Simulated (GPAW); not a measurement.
# Li2Se (Fm-3m): the Se K absorption edge

What does one-electron theory with a core hole give for the Se K edge of Li2Se (Fm-3m)?

Main program and level: GPAW 26.7.0; X-ray absorption from dipole matrix elements to empty bands, plane-wave PAW LDA.

## 1. Set-up

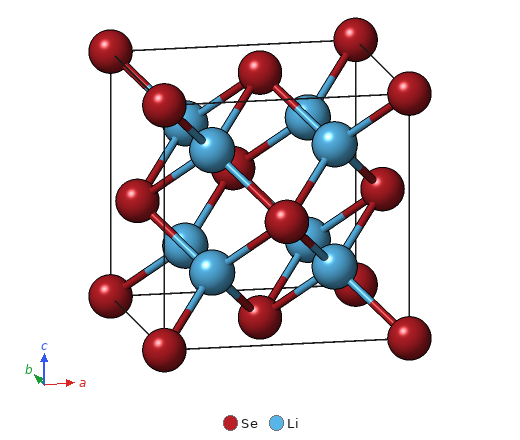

Start, viewed slightly off an axis; selenium red, lithium blue. This picture shows the conventional cell, with its axes. Some periodic images of atoms are drawn too.

Coordinates:

```cif
data_structure
_symmetry_space_group_name_H-M 'P 1'
_symmetry_Int_Tables_number 1
_cell_length_a 4.2462
_cell_length_b 4.2462
_cell_length_c 4.2462
_cell_angle_alpha 60.000
_cell_angle_beta 60.000
_cell_angle_gamma 60.000
_cell_volume 54.14
loop_
_atom_site_label
_atom_site_type_symbol
_atom_site_fract_x
_atom_site_fract_y
_atom_site_fract_z
_atom_site_occupancy
Se1 Se 0.00000 0.00000 0.00000 1
Li2 Li 0.75000 0.75000 0.75000 1
Li3 Li 0.25000 0.25000 0.25000 1
```

## 2. The field without a hole

The ground state comes first: it tells whether the system has a gap, which decides how the excited electron is treated.

scf.py

```python
import numpy as np
from ase import Atoms
from ase.parallel import parprint, paropen
from gpaw import GPAW, PW, FermiDirac, Mixer, MixerDif, setup_paths
from gpaw.test import gen
setup_paths.insert(0, '.')
gen('Se', name='nch1s', xcname='LDA', corehole=(1, 0, 0), write_xml=True)
from gpaw.mpi import world
world.barrier()

atoms = Atoms('SeLi2',
    cell=[[0, 3.0025, 3.0025],
     [3.0025, 0, 3.0025],
     [3.0025, 3.0025, 0]],
    scaled_positions=[[0, 0, 0],
     [0.75, 0.75, 0.75],
     [0.25, 0.25, 0.25]],
    pbc=True)
atoms.calc = calc = GPAW(legacy_gpaw=True, mode=PW(500), xc='LDA', setups={0: 'nch1s'},
    kpts={'size': (7, 7, 7), 'gamma': True}, occupations=FermiDirac(0.05),
    charge=0, mixer=Mixer(0.1, 5, 50), maxiter=150,
    convergence={'density': 0.0001}, txt='scf.txt')
energy = atoms.get_potential_energy() + calc.get_reference_energy()
ef = calc.get_fermi_level()
out = dict(energy=energy, fermi=ef, forces=atoms.get_forces().tolist())
parprint(f'all-electron energy {energy:.4f} eV, Fermi level {ef:.4f} eV')
ev = np.array([[calc.get_eigenvalues(k, s) for k in range(len(calc.get_ibz_k_points()))] for s in range(calc.get_number_of_spins())])
out['homo'], out['lumo'], out['counts'] = ev[ev < ef].max(), ev[ev > ef].min(), sorted(set((ev < ef).sum((0, 2)).tolist()))
out['filled'] = (ev[:, 0] < ef).sum(1).tolist()
import json
with paropen('out.json', 'w') as f:
    json.dump(out, f)
```

The run is started by

```sh
OMP_NUM_THREADS=1 mpirun -n 4 gpaw python scf.py
```

Numbers of over 12 decimals in the logs are rounded to 6 here.

The log of the run:

```text
Input parameters:
  convergence: {density: 0.0001}
  kpts: {gamma: True,
         size: (7, 7, 7)}
  maxiter: 150
  mixer: {backend: pulay,
          beta: 0.1,
          method: separate,
          nmaxold: 5,
          weight: 50}
  mode: {ecut: 500.0,
         name: pw}
  occupations: {fixmagmom: False,
                name: fermi-dirac,
                width: 0.05}
  setups: {0: nch1s}

Initialize ...

[... PAW data sets ...]

Reference energy: -66416.391226  # eV

Spin-paired calculation

[... convergence settings ...]
Symmetries present (total): 48
  [... symmetry matrices ...]

343 k-points: 7 x 7 x 7 Monkhorst-Pack grid
20 k-points in the irreducible part of the Brillouin zone
       k-points in crystal coordinates                weights
   0:     0.00000000    0.00000000    0.00000000          1/343
   1:     0.14285714    0.14285714    0.00000000          6/343
   2:     0.14285714    0.14285714    0.14285714          8/343
   3:     0.28571429    0.14285714    0.14285714         12/343
   4:     0.28571429    0.28571429    0.00000000          6/343
   5:     0.28571429    0.28571429    0.14285714         24/343
   6:     0.28571429    0.28571429    0.28571429          8/343
   7:     0.42857143   -0.28571429   -0.28571429         12/343
   8:     0.42857143    0.28571429   -0.42857143         48/343
   9:     0.42857143    0.28571429   -0.28571429         24/343
          ...
  19:     0.42857143    0.42857143    0.42857143          8/343

Wave functions: Plane wave expansion
  Cutoff energy: 500.000 eV
  Number of coefficients (min, max): 1362, 1392
  Pulay-stress correction: 0.000000 eV/Ang^3 (de/decut=0.000000)
  Using FFTW library
  Wavefunction extrapolation:
    Improved wavefunction reuse through dual PAW basis

Occupation numbers: Fermi-Dirac:
  width: 0.0500  # eV

Eigensolver
   Davidson(niter=2)

Densities:
  Coarse grid: 24*24*24 grid
  Fine grid: 48*48*48 grid
  Total Charge: 0.000000

Density mixing:
  Method: separate
  Backend: pulay
  Linear mixing parameter: 0.1
  old densities: 5
  Width of damping distribution: 1.1
  Damping of long wavelength oscillations: 50

[... Hamiltonian set-up ...]
Number of atoms: 3
Number of atomic orbitals: 12
Number of bands in calculation: 9
Number of valence electrons: 8
Bands to converge: occupied

... initialized

Initializing position-dependent things.

Density initialized from atomic densities
Creating initial wave functions:
  9 bands from LCAO basis set

                     Li

            Li

       Se

Atomic positions and initial magnetic moments

Positions:
   0 Se     0.000000    0.000000    0.000000    ( 0.0000,  0.0000,  0.0000)
   1 Li     4.503750    4.503750    4.503750    ( 0.0000,  0.0000,  0.0000)
   2 Li     1.501250    1.501250    1.501250    ( 0.0000,  0.0000,  0.0000)

Unit cell:
           periodic     x           y           z      points  spacing
  1. axis:    yes    0.000000    3.002500    3.002500    24     0.1445
  2. axis:    yes    3.002500    0.000000    3.002500    24     0.1445
  3. axis:    yes    3.002500    3.002500    0.000000    24     0.1445

  Lengths:   4.246176   4.246176   4.246176
  Angles:   60.000000  60.000000  60.000000

Effective grid spacing dv^(1/3) = 0.1576

iter:   1   -12.128054
iter:   2   -12.113964   -2.19  -1.00
iter:   3   -12.077728   -2.50  -1.05
iter:   4   -12.075556   -3.17  -1.51
iter:   5   -12.073878c  -3.27  -1.83
iter:   6   -12.073912c  -4.09  -2.91
iter:   7   -12.073939c  -4.43  -2.78
iter:   8   -12.073926c  -4.80  -3.08
iter:   9   -12.073926c  -5.31  -3.78
iter:  10   -12.073926c  -5.81  -3.77
iter:  11   -12.073927c  -6.14  -3.97
iter:  12   -12.073927c  -6.69  -3.98
iter:  13   -12.073927c  -7.06  -3.99
iter:  14   -12.073927c  -7.56c -4.49c

Converged after 14 iterations.

Dipole moment: (0.000000, 0.000000, -0.000000) |e|*Ang

Energy contributions relative to reference atoms: (reference = -66416.391226)

Kinetic:        +15.161492
Potential:      -14.904152
External:        +0.000000
XC:             -12.302011
Entropy (-ST):   -0.000000
Local:           -0.029256
SIC:             +0.000000
--------------------------
Free energy:    -12.073927
Extrapolated:   -12.073927

Showing only first 2 kpts
 Kpt  Band  Eigenvalues  Occupancy
  0     2      1.46927    2.00000
  0     3      1.46927    2.00000
  0     4      4.65232    0.00000
  0     5      6.94241    0.00000

  1     2      1.10495    2.00000
  1     3      1.10495    2.00000
  1     4      5.44264    0.00000
  1     5      7.06102    0.00000

Fermi level: 2.70953

Gap: 2.941 eV
Transition (v -> c):
  (s=0, k=0, n=3, [0.00, 0.00, 0.00]) -> (s=0, k=16, n=4, [0.43, 0.43, 0.00])
Direct/indirect transitions are different
Direct gap: 3.183 eV
Transition at: (s=0, k=0, n=3, [0.00, 0.00, 0.00])

Forces in eV/Ang:
  0 Se    0.00000    0.00000   -0.00000
  1 Li   -0.00000   -0.00000    0.00000
  2 Li   -0.00000   -0.00000    0.00000
Scalar-relativistic atomic LDA calculation for Se (Selenium, Z=34)
Core hole in 1s state (1s occupation: 2.0)
600 radial gridpoints.
|------------------------------------------------|
|------------------------------------------------|
[... the atom generator's iteration count ...]

Energy contributions:
-------------------------
Kinetic:    +2473.673807
XC:           -84.568572
Potential:  -4815.191637
-------------------------
Total:      -2426.086403

state      eigenvalue         ekin         rmax
-----------------------------------------------
1s^2.0 :  -458.454063   585.610500        0.029
2s^2.0 :   -58.944272   113.958427        0.165
2p^6.0 :   -51.926385   111.024402        0.132
3s^2.0 :    -7.811225    26.858720        0.503
3p^6.0 :    -5.612216    24.321149        0.500
3d^10.0:    -1.962010    19.216000        0.451
4s^2.0 :    -0.642093     3.714776        1.502
4p^4.0 :    -0.244602     2.288913        1.798
-----------------------------------------------
(units: Bohr and Hartree)

Generating PAW setup
Kinetic energy of the core from tauc = 2487.595922
Cutoffs:
rc(s)=1.600
rc(p)=1.900
rc(d)=1.600
rc(vbar)=1.440
rc(comp)=1.600
rc(nct)=1.900

Kinetic energy of the core states: 2457.088603
Charge: 0.0
Core electrons: 28.0
Valence electrons: 6.0
Pseudo-core charge: 1.089569
Shape function alpha=3.906
Pseudo-electron charge 7.390631
state    eigenvalue         norm
--------------------------------
4s(2) :    -0.642093     1.095786
*s    :     0.357907
4p(4) :    -0.244602     1.027373
*p    :     0.755398
*d    :     0.000000
--------------------------------

Diagonalizing with gridspacing h=0.050

state   all-electron     PAW
-------------------------------
4s:      -0.642093    -0.642657
4p:      -0.244602    -0.244988
*d:                    0.040490
*f:                    0.073581
-------------------------------
all-electron energy -66428.4652 eV, Fermi level 2.7095 eV
```

It took 4.2 s on 4 MPI ranks of Arm Neoverse V2, shared host; peak memory 0.17 GiB.

The mesh shows a gap of 2.94 eV, so the hole is first treated in a charged cell, without the excited electron.

## 3. Spectrum without a core hole, Se atom 1

This cheap baseline ignores the attraction of the hole: it shows the absorber's empty states as they are in the ground state. The data set with a hole of occupation 0 only carries the core orbital.

The absorber has 8 Li at 2.60 Å (cubic, site symmetry m-3m).

xas.py

```python
import numpy as np
from ase import Atoms
from ase.parallel import parprint, paropen
from gpaw import GPAW, PW, FermiDirac, Mixer, MixerDif, setup_paths
from gpaw.test import gen
setup_paths.insert(0, '.')
gen('Se', name='nch1s', xcname='LDA', corehole=(1, 0, 0), write_xml=True)
from gpaw.mpi import world
world.barrier()

atoms = Atoms('SeLi2',
    cell=[[0, 3.0025, 3.0025],
     [3.0025, 0, 3.0025],
     [3.0025, 3.0025, 0]],
    scaled_positions=[[0, 0, 0],
     [0.75, 0.75, 0.75],
     [0.25, 0.25, 0.25]],
    pbc=True)
atoms.calc = calc = GPAW(legacy_gpaw=True, mode=PW(500), xc='LDA', setups={0: 'nch1s'},
    kpts={'size': (7, 7, 7), 'gamma': True}, occupations=FermiDirac(0.02),
    charge=0, mixer=Mixer(0.1, 5, 50), maxiter=150,
    convergence={'density': 0.0001}, txt='scf.txt')
energy = atoms.get_potential_energy() + calc.get_reference_energy()
ef = calc.get_fermi_level()
out = dict(energy=energy, fermi=ef, forces=atoms.get_forces().tolist())
parprint(f'all-electron energy {energy:.4f} eV, Fermi level {ef:.4f} eV')
ev = np.array([[calc.get_eigenvalues(k, s) for k in range(len(calc.get_ibz_k_points()))] for s in range(calc.get_number_of_spins())])
out['homo'], out['lumo'], out['counts'] = ev[ev < ef].max(), ev[ev > ef].min(), sorted(set((ev < ef).sum((0, 2)).tolist()))
out['filled'] = (ev[:, 0] < ef).sum(1).tolist()

from ase.units import Ha
from gpaw.xas import dipole_matrix_elements
nb = int(calc.get_number_of_electrons() / 2) + 36
top = nb
nscf = calc.fixed_density(kpts={'size': (4, 4, 4), 'gamma': True},
    convergence={'eigenstates': 1.0}, txt='nscf.txt')
nscf.diagonalize_full_hamiltonian(nbands=nb)
cell = atoms.cell.array
ops = [cell.T @ U.T @ np.linalg.inv(cell.T) for U in nscf.wfs.kd.symmetry.op_scc]
filled = [4]  # bands filled in the ground state, by spin
E = np.arange(-25, 34, 0.1)
fwhm = np.interp(E, [4, 25], [2.33, 3.5])
Y, X, zero, highest = 0, 0, 1e9, 1e9
for spin in range(nscf.get_number_of_spins()):
    wfs = nscf.wfs
    A = dipole_matrix_elements(wfs.setups[0])
    eps = np.zeros((wfs.kd.nibzkpts, nb))
    d = np.zeros((3, A.shape[1], wfs.kd.nibzkpts, nb), complex)
    for kpt in wfs.kpt_u:
        if kpt.s == spin and 0 in kpt.P_ani:
            eps[kpt.k] = kpt.eps_n * Ha
            d[:, :, kpt.k] = (kpt.weight * wfs.nspins / 2) ** 0.5 * np.inner(A, kpt.P_ani[0])
    world.sum(eps)
    world.sum(d)
    T = np.einsum('amkn,bmkn->abkn', d, d.conj()).real
    T = sum(np.einsum('ai,ijkn,bj->abkn', R, T, R) for R in ops) / len(ops)
    empty = np.ones_like(eps, bool) & (np.arange(nb) >= filled[spin])
    zero, highest = min(zero, eps[empty].min()), min(highest, eps[:, top - 1].min())
    lines = [(eps, T, empty)] if spin == 0 else lines + [(eps, T, empty)]
for eps, T, empty in lines:
    f = np.einsum('aakn->akn', T).reshape(3, -1)
    x = eps.ravel() - zero
    w = np.interp(x, E, fwhm) / 2.35482
    g = np.exp(-0.5 * ((E[:, None] - x) / w) ** 2) / (w * (2 * np.pi) ** 0.5)
    Y = Y + (f * empty.ravel()) @ g.T
    X = X + (f * ~empty.ravel()) @ g.T
out.update(E=E.round(2).tolist(), xas=Y.tolist(), xes=X.tolist(), zero=zero, valid=highest - zero, nk=len(eps), nb=nb)
for i in range(0, len(E), 10):
    parprint(f'{E[i]:7.2f}', *(f'{v:10.3e}' for v in Y[:, i]))
import json
with paropen('out.json', 'w') as f:
    json.dump(out, f)
```

The run is started by

```sh
OMP_NUM_THREADS=1 mpirun -n 4 gpaw python xas.py
```

The log of the run:

```text
Input parameters:
  convergence: {density: 0.0001}
  kpts: {gamma: True,
         size: (7, 7, 7)}
  maxiter: 150
  mixer: {backend: pulay,
          beta: 0.1,
          method: separate,
          nmaxold: 5,
          weight: 50}
  mode: {ecut: 500.0,
         name: pw}
  occupations: {fixmagmom: False,
                name: fermi-dirac,
                width: 0.02}
  setups: {0: nch1s}

Initialize ...

[...]
*p    :     0.755398
*d    :     0.000000
--------------------------------

Diagonalizing with gridspacing h=0.050

state   all-electron     PAW
-------------------------------
4s:      -0.642093    -0.642657
4p:      -0.244602    -0.244988
*d:                    0.040490
*f:                    0.073581
-------------------------------
all-electron energy -66428.4652 eV, Fermi level 2.7095 eV
[...]
32.00  1.425e-07  1.425e-07  1.425e-07
  33.00  1.219e-07  1.219e-07  1.219e-07
[key lines of the parts left out:]
Converged after 14 iterations.
Dipole moment: (-0.000000, 0.000000, -0.000000) |e|*Ang
Free energy:    -12.073927
Fermi level: 2.70953
```

It took 15 s on 4 MPI ranks; peak memory 0.39 GiB; 59 s of CPU time.

The Se K spectrum, Se atom 1, no core hole (energy from the lowest empty level; intensity scaled to a mean of 1 over the first 20 eV):

| E (eV) | intensity |
| --- | --- |
| -2.0 | 0.00 |
| -0.5 | 0.03 |
| 1.0 | 0.26 |
| 2.5 | 0.66 |
| 4.0 | 1.50 |
| 5.5 | 1.33 |
| 7.0 | 1.52 |
| 8.5 | 1.62 |
| 10.0 | 0.91 |
| 11.5 | 0.88 |
| 13.0 | 1.09 |
| 14.5 | 1.13 |
| 16.0 | 0.82 |
| 17.5 | 0.76 |
| 19.0 | 0.65 |
| 20.5 | 0.69 |
| 22.0 | 0.93 |
| 23.5 | 0.98 |
| 25.0 | 0.69 |
| 26.5 | 0.46 |
| 28.0 | 0.47 |
| 29.5 | 0.84 |
| 31.0 | 1.31 |

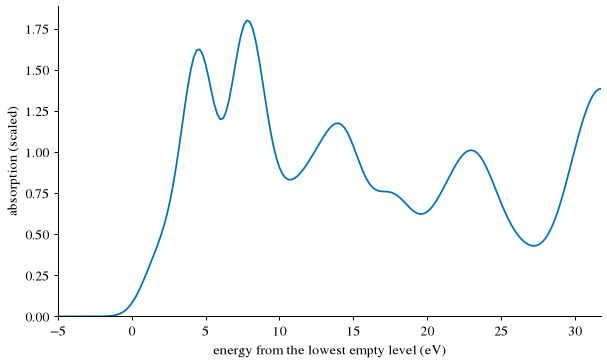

The Se K edge, Se atom 1, no core hole: main maxima at 4.6, 7.8 and 14.0 eV.

Main maxima below 30 eV (height): 4.6 eV (1.62), 7.8 eV (1.80), 14.0 eV (1.17) and 23.0 eV (1.01). A K edge sees empty p states on the absorber.

The same matrix elements for filled bands give the Se K emission of Se atom 1 (ground-state approximation; energy from the lowest empty level, largest value 1):

| E (eV) | emission |
| --- | --- |
| -24.0 | 0.00 |
| -22.5 | 0.00 |
| -21.0 | 0.00 |
| -19.5 | 0.00 |
| -18.0 | 0.00 |
| -16.5 | 0.00 |
| -15.0 | 0.00 |
| -13.5 | 0.00 |
| -12.0 | 0.00 |
| -10.5 | 0.00 |
| -9.0 | 0.00 |
| -7.5 | 0.02 |
| -6.0 | 0.32 |
| -4.5 | 0.94 |
| -3.0 | 0.69 |
| -1.5 | 0.10 |
| 0.0 | 0.00 |
| 1.5 | 0.00 |
| 3.0 | 0.00 |

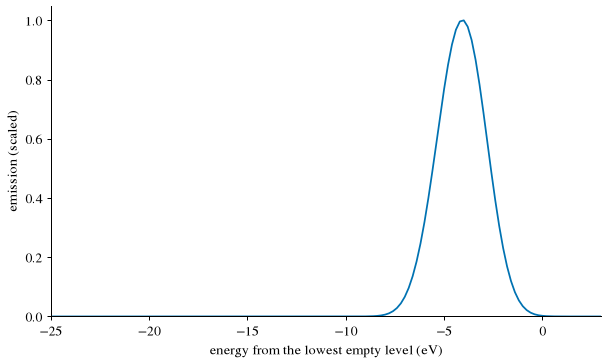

X-ray emission from the filled bands.

Emission maxima: -4.0 eV (1.00).

## 4. Reference energy of the supercell

The photon energy needs a difference of total energies, so the cell and mesh of the coming hole run are first run without a hole.

scf.py, as its differences from that of step 2:

```diff
@@ -10,12 +10,27 @@
 
-atoms = Atoms('SeLi2',
-    cell=[[0, 3.0025, 3.0025],
-     [3.0025, 0, 3.0025],
-     [3.0025, 3.0025, 0]],
+atoms = Atoms('Se6Li12',
+    cell=[[3.0025, 6.005, 3.0025],
+     [6.005, -3.0025, -3.0025],
+     [3.0025, 3.0025, -6.005]],
     scaled_positions=[[0, 0, 0],
-     [0.75, 0.75, 0.75],
-     [0.25, 0.25, 0.25]],
+     [0.5, 0.16666667, 0.16666667],
+     [0, 0.33333333, 0.33333333],
+     [0.5, 0.5, 0.5],
+     [0, 0.66666667, 0.66666667],
+     [0.5, 0.83333333, 0.83333333],
+     [0.125, 0.375, 0.625],
+     [0.625, 0.54166667, 0.79166667],
+     [0.125, 0.70833333, 0.95833333],
+     [0.625, 0.875, 0.125],
+     [0.125, 0.04166667, 0.29166667],
+     [0.625, 0.20833333, 0.45833333],
+     [0.375, 0.125, 0.875],
+     [0.875, 0.29166667, 0.04166667],
+     [0.375, 0.45833333, 0.20833333],
+     [0.875, 0.625, 0.375],
+     [0.375, 0.79166667, 0.54166667],
+     [0.875, 0.95833333, 0.70833333]],
     pbc=True)
 atoms.calc = calc = GPAW(legacy_gpaw=True, mode=PW(500), xc='LDA', setups={0: 'nch1s'},
-    kpts={'size': (7, 7, 7), 'gamma': True}, occupations=FermiDirac(0.05),
+    kpts={'size': (2, 2, 2), 'gamma': True}, occupations=FermiDirac(0.02),
     charge=0, mixer=Mixer(0.1, 5, 50), maxiter=150,
```

The run is started by

```sh
OMP_NUM_THREADS=1 mpirun -n 4 gpaw python scf.py
```

The log of the run:

```text
Input parameters:
  convergence: {density: 0.0001}
  kpts: {gamma: True,
         size: (2, 2, 2)}
  maxiter: 150
  mixer: {backend: pulay,
          beta: 0.1,
          method: separate,
          nmaxold: 5,
          weight: 50}
  mode: {ecut: 500.0,
         name: pw}
  occupations: {fixmagmom: False,
                name: fermi-dirac,
                width: 0.02}
  setups: {0: nch1s}

Initialize ...

[...]
4s(2) :    -0.642093     1.095786
*s    :     0.357907
4p(4) :    -0.244602     1.027373
*p    :     0.755398
*d    :     0.000000
--------------------------------

Diagonalizing with gridspacing h=0.050

state   all-electron     PAW
-------------------------------
4s:      -0.642093    -0.642657
4p:      -0.244602    -0.244988
*d:                    0.040490
*f:                    0.073581
-------------------------------
all-electron energy -398570.7458 eV, Fermi level 2.6439 eV
[key lines of the parts left out:]
Converged after 16 iterations.
Dipole moment: (0.000000, -0.000000, -0.000000) |e|*Ang
Free energy:    -72.398415
Fermi level: 2.64395
```

The job ended after 13 s (4 MPI ranks; peak memory 0.27 GiB; 51 s of CPU time).

Reference energy: -398570.746 eV with the cores included.

(Part 1 of 3 ends here.)

[Banner, clock and machine lines of the logs are left out without a mark of their own.]

[Logs are printed without paths, hosts, clocks, repeated set-up lines and the standing remarks that a program may print on its own settings, such as how far it seeks lower states.]

[Hosts, paths, dates, database ids (printed as entryN), source tags and the programs' standing remarks are cut or masked in the printed files.]

[Lists of maxima count a maximum above −3 eV only where it reaches 4 % of the highest in the window and stands out from its surroundings by 2 % of it (1.5 % where it reaches 55 %); shoulders and weaker maxima are passed over, and of the rest the first, up to two pre-edge ones and the few strongest are named.]
